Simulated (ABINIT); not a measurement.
# WS2 (Tungstenite): G0W0 with ABINIT, start to end, part 3 of 3

How does a plane-wave GW calculation on WS2 (Tungstenite) run from the first input to the gap?

ABINIT 10.8.3; LDA and many-body steps on it, plane waves. Known limits of the many-body steps: not at the basis limit; no spin-orbit coupling.

So far. Step 4 (Empty states on the mesh, 4×4×4 mesh, 47 bands): On this mesh the gap is 1.296 eV. The earlier step found 1.096 eV, so this mesh misses an edge. Step 5 (Screening, 4×4×4 mesh, 43 bands, screening to 87.1 eV): Local fields lower ε∞ by 12 %.

## 6. Self-energy, 4×4×4 mesh, 43 bands, screening to 87.1 eV

The self-energy is evaluated for the states that the input lists, and the levels follow from it, in one-shot runs by the linearised quasiparticle equation.

This step: G0W0 on LDA, plane waves, norm-conserving pseudopotentials.

Input file run.abi:

```
acell 3*1.0 Angstrom
rprim 
  1.579000000014 0.911636075086 6.163333333296
  -1.579000000014 0.911636075086 6.163333333296
  0.000000000000 -1.823272150090 6.163333333308
ntypat 2
znucl 74 16
natom 3
typat 1 2 2
xred 
  0.000000000000 0.000000000000 0.000000000000
  0.249700000000 0.249700000000 0.249700000000
  0.419000000000 0.419000000000 0.419000000000
pp_dirpath "pseudos"
pseudos "W.upf, S.upf"
ecut 29
ngkpt 4 4 4
nshiftk 1
shiftk 0 0 0
kptopt 1
chksymbreak 0
istwfk *1
occopt 1
irdwfk 1
optdriver 4
nband 43
gwcalctyp 0
ecutsigx 29
symsigma 1
nkptgw 3
kptgw 
  0.5000000000 0.5000000000 0.5000000000
  0.2500000000 0.0000000000 0.0000000000
  0.0000000000 0.0000000000 0.0000000000
bdgw 
  11 15
  12 15
  12 15
ecuteps 3.2
irdscr 1
ppmodel 1
indata_prefix "in"
outdata_prefix "out"
tmpdata_prefix "tmp"
```

On the command line:

```sh
$ OMP_NUM_THREADS=1 mpirun -n 4 abinit run.abi > log
```

Numbers of over 12 decimals in the logs are rounded to 6 here.

Log:

```text
.Version 10.8.3 of ABINIT. v10.8.2 released Aug 2026.

 Symmetries : space group R3 m (#160); Bravais hR (rhombohedral)
[... echo of the input left out ...]
== DATASET  1 ==================================================================
-   mpi_nproc: 4, omp_nthreads: 1 (-1 if OMP is not activated)

--- !DatasetInfo
iteration_state: {dtset: 1, }
dimensions: {natom: 3, nkpt: 13, mband: 43, nsppol: 1, nspinor: 1, nspden: 1, mpw: 2699, }
cutoff_energies: {ecut:  29.0, pawecutdg:  -1.0, }
electrons: {nelect:   2.60000000E+01, charge:   0.00000000E+00, occopt:   1.00000000E+00, tsmear:   1.00000000E-02, }

 SIGMA: Calculation of the GW corrections

 Based on a program developped by R.W. Godby, V. Olevano, G. Onida, and L. Reining.
 Incorporated in ABINIT by V. Olevano, G.-M. Rignanese, and M. Torrent.
.Using double precision arithmetic ; gwpc =  8

[... cell and pseudopotentials left out ...]
--------------------------------------------------------------------------------

 ==== K-mesh for the wavefunctions ====
 Number of points in the irreducible wedge :    13
[... list of points left out ...]
 Together with  6 symmetry operations and time-reversal symmetry
 yields    64 points in the full Brillouin Zone.

 ==== Q-mesh for screening function ====
 Number of points in the irreducible wedge :    13
[... list of points left out ...]
 Together with  6 symmetry operations and time-reversal symmetry
 yields    64 points in the full Brillouin Zone.

 vcoul_init : cutoff-mode = AUXILIARY_FUNCTION
 q-points for optical limit:   1
     1)      0.000010    0.000020    0.000030
 setmesh: FFT mesh size selected  =    60x   60x   60
          total number of points  =       216000

 Number of electrons calculated from density =   26.0000; Expected =   26.0000
 average of density, n =  0.072378
 r_s =    1.4886
 omega_plasma =   25.9513 [eV]

 === KS Band Gaps ===
  >>>> For spin  1
   Minimum direct gap =   2.2809 [eV], located at k-point      :   0.5000  0.5000  0.5000
   Fundamental gap    =   1.2960 [eV], Top of valence bands at :   0.5000  0.5000  0.5000
                                       Bottom of conduction at :   0.2500  0.0000  0.0000
 SIGMA fundamental parameters:
 PLASMON POLE MODEL  1
 number of plane-waves for SigmaX                 2699
 number of plane-waves for SigmaC and W             99
 number of plane-waves for wavefunctions          2699
 number of bands                                    43
 number of independent spin polarizations            1
 number of spinorial components                      1
 number of k-points in IBZ                          13
 number of q-points in IBZ                          13
 number of symmetry operations                       6
 number of k-points in BZ                           64
 number of q-points in BZ                           64
 number of frequencies for dSigma/dE                 9
 frequency step for dSigma/dE [eV]                0.25
 number of omega for Sigma on real axis              0
 max omega for Sigma on real axis  [eV]           0.00
 zcut for avoiding poles [eV]                     0.10

 EPSILON^-1 parameters (SCR file):
 dimension of the eps^-1 matrix on file             99
 dimension of the eps^-1 matrix used                99
 number of plane-waves for wavefunctions          2699
 number of bands                                    43
 number of q-points in IBZ                          13
 number of frequencies                               2
 number of real frequencies                          1
 number of imag frequencies                          1

 matrix elements of self-energy operator (all in [eV])

 Perturbative Calculation

--- !SelfEnergy_ee
iteration_state: {dtset: 1, }
kpoint     : [   0.500,    0.500,    0.500, ]
spin       : 1
KS_gap     :    2.281
QP_gap     :    2.850
Delta_QP_KS:    0.569
data: !SigmaeeData |
     Band     E0 <VxcDFT>   SigX SigC(E0)      Z dSigC/dE  Sig(E)    E-E0       E
       11   7.055 -15.514 -17.620   2.496   0.789  -0.267 -15.206   0.308   7.363
       12   7.055 -15.514 -17.620   2.496   0.789  -0.267 -15.206   0.308   7.363
       13   9.318 -15.611 -16.370   1.422   0.792  -0.263 -15.086   0.525   9.843
       14  11.599 -15.140 -10.508  -3.251   0.792  -0.262 -14.046   1.094  12.693
       15  11.599 -15.140 -10.508  -3.251   0.792  -0.262 -14.046   1.094  12.693

--- !SelfEnergy_ee
iteration_state: {dtset: 1, }
kpoint     : [   0.250,    0.000,    0.000, ]
spin       : 1
KS_gap     :    2.911
QP_gap     :    3.619
Delta_QP_KS:    0.708
data: !SigmaeeData |
     Band     E0 <VxcDFT>   SigX SigC(E0)      Z dSigC/dE  Sig(E)    E-E0       E
       12   7.406 -13.781 -16.480   2.640   0.787  -0.270 -13.828  -0.047   7.359
       13   7.703 -14.735 -16.447   2.159   0.790  -0.266 -14.381   0.353   8.056
       14  10.614 -14.540 -10.195  -3.018   0.799  -0.251 -13.478   1.061  11.676
       15  11.311 -15.701 -11.082  -3.142   0.791  -0.264 -14.533   1.168  12.479

--- !SelfEnergy_ee
iteration_state: {dtset: 1, }
kpoint     : [   0.000,    0.000,    0.000, ]
spin       : 1
KS_gap     :    3.409
QP_gap     :    4.160
Delta_QP_KS:    0.751
data: !SigmaeeData |
     Band     E0 <VxcDFT>   SigX SigC(E0)      Z dSigC/dE  Sig(E)    E-E0       E
       12   7.773 -13.759 -16.448   2.585   0.789  -0.268 -13.841  -0.082   7.691
       13   8.075 -14.403 -15.808   1.855   0.793  -0.260 -14.046   0.357   8.432
       14  11.483 -15.059 -10.435  -3.229   0.794  -0.259 -13.952   1.108  12.591
       15  11.483 -15.059 -10.435  -3.229   0.794  -0.259 -13.952   1.108  12.591

== END DATASET(S) ==============================================================
================================================================================

 -outvars: echo values of variables after computation  --------
           etotal      0.0000000000E+00
            nband          43
             nkpt          13
          spgroup         160
 [... the other variables as echoed above ...]

 Calculation completed.
```

Elapsed: 11 s, on 4 MPI ranks of Arm Neoverse V1, shared host; peak memory 1.3 GiB; 42 s of CPU time.

This step gave:

```
G0W0 gap on the points computed              : 1.833 eV
starting gap on the mesh                     : 1.296 eV
k of the valence top                         : 0.5, 0.5, 0.5
k of the conduction bottom                   : 0.25, 0, 0
Z at the valence top                         : 0.792
Z at the conduction bottom                   : 0.799
least direct G0W0 gap on the computed points : 2.850 eV
```

The gap on the mesh goes from 1.30 eV to 1.83 eV, a correction of +0.54 eV. The start differs from the 1.10 eV found before because the two sample other k points.

Limits: finite bands, cutoff and mesh; no spin-orbit coupling. v1 is the top filled band, c1 the lowest empty one. Levels before and after the correction, in eV, zero at the valence-band top of each column:

```
           conduction bottom  valence top
Kohn-Sham               1.30         0.00
     G0W0               1.83         0.00
```

```
                         level  energy (eV)
Kohn-Sham  (0.5 0.5 0.5) v3-v2       -2.264
Kohn-Sham     (0.5 0.5 0.5) v1        0.000
Kohn-Sham  (0.5 0.5 0.5) c1-c2        2.281
Kohn-Sham        (0.25 0 0) v2       -1.913
Kohn-Sham        (0.25 0 0) v1       -1.616
Kohn-Sham        (0.25 0 0) c1        1.296
Kohn-Sham        (0.25 0 0) c2        1.993
     G0W0  (0.5 0.5 0.5) v3-v2       -2.480
     G0W0     (0.5 0.5 0.5) v1        0.000
     G0W0  (0.5 0.5 0.5) c1-c2        2.850
     G0W0        (0.25 0 0) v2       -2.484
     G0W0        (0.25 0 0) v1       -1.787
     G0W0        (0.25 0 0) c1        1.833
     G0W0        (0.25 0 0) c2        2.636
```

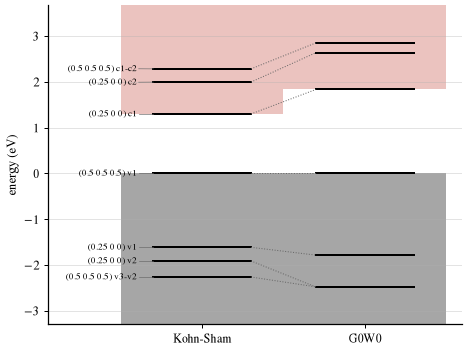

Levels before and after the correction. Shaded: valence and conduction bands.

## 7. Where the time went

Times are wall times on 4 MPI ranks of Arm Neoverse V1, shared host, good to a factor of about two.

```
                          step  time  share  memory (GiB)
                  ground state  85 s   42 %          0.48
bands along the symmetry lines  32 s   16 %          0.35
      empty states on the mesh  26 s   13 %          0.33
                     screening  50 s   25 %           1.5
                   self-energy  11 s    5 %           1.3
```

## 8. What came out

| Quantity | Value |
| --- | --- |
| LDA gap | 0.94 eV, indirect |
| G0W0 gap on the mesh | 1.83 eV |
| G0W0 gap over the zone (rigid shift) | 1.48 eV |
| GW settings | 4×4×4 mesh, 43 bands, screening to 87.1 eV, Godby-Needs plasmon pole |
| known limits | not at the basis limit; no spin-orbit coupling |

In words: G0W0 moves the gap on the mesh from 1.30 eV to 1.83 eV (+0.54 eV), with Z of 0.79 and 0.80 at the edges. The mesh misses the band edges by 0.35 eV in all; a rigid shift gives 1.48 eV for the zone. Local fields lower the RPA ε∞ on this mesh from 11.97 to 10.51. Only 3 of the mesh's irreducible points were corrected, so a valley elsewhere could overtake. The dearest step here is «ground state». Bands and cutoff are finite, so the gap is not at the basis limit. The miss can reach some tenths of an eV and take either sign; the mesh is an error of its own. In the G0W0 run levels were corrected at 3 k points alone, so a gap called «on the mesh» is the least over those, and an edge elsewhere would be missed. A denser mesh or path gives a starting gap of 0.94 eV: the GW mesh misses a band edge, so its gaps are not the fundamental one. The many-body steps are scalar-relativistic: spin-orbit coupling is not in them.

[Paths, hosts, dates, memory and timing lines, banners, echoed tables and standing remarks are left out of the program output.]

[Logs are printed without paths, hosts, clocks, repeated set-up lines and the standing remarks that a program may print on its own settings, such as how far it seeks lower states.]

[Runs of the session that timed out or met a known fault of the program may be left out.]

[Hosts, paths, dates, database ids (printed as entryN), source tags and the programs' standing remarks are cut or masked in the printed files.]

[G0W0 gaps are taken among the corrected bands and points alone; a level outside them can change the order at an edge.]

[Where the unnamed code stands beside ABINIT at settings called matched, ABINIT's density can come from a denser mesh and the files from another edition; pairs whose starting gaps differed by over 0.03 eV were left out, so agreement reads better than it is.]
